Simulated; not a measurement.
# Ca₂AsI: anisotropic transport of electrons

Ca₂AsI, trigonal, space group R3̄m (No. 166), with a = 4.268 Å and c = 21.613 Å. The plot compares the c axis with directions perpendicular to it, at 300 K. The bands were computed in the unnamed code with LDA on 18 × 18 × 18 k-points. The curves assume rigid bands and one relaxation time τ for all carriers. The cell was relaxed with the same functional.

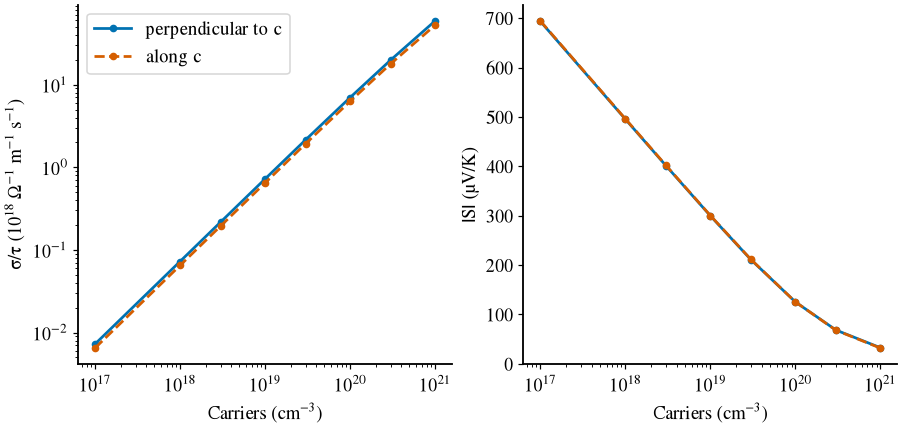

At 10²⁰ electrons per cm³ σ/τ is 1.1 times as large perpendicular to c as along it, and |S| is 125 µV/K in both. The ratio is that of σ/τ; a relaxation time that depends on direction would change it. Spin–orbit coupling is left out.

Wall times in the study that this comes from, which may hold more runs than are used here (unnamed code, LDA, Ca2AsI, 4 atoms, cutoff 420 eV), all on 2 threads of Intel Xeon Platinum 8375C at 2.90GHz (Ice Lake), shared host:

| run | k-mesh | dense mesh | runs | wall time |
| --- | --- | --- | --- | --- |
| SCF | 6×6×6 | – | 1 | 3.6 s |
| cell relaxation | 9×9×9 | – | 3 | 12 to 45 s each |
| SCF, dense-mesh levels and bands, from a saved state | 9×9×9 | 18×18×18 | 1 | 28 s |
| SCF and states at listed k-points, from a saved state | 9×9×9 | – | 1 | 9.2 s |
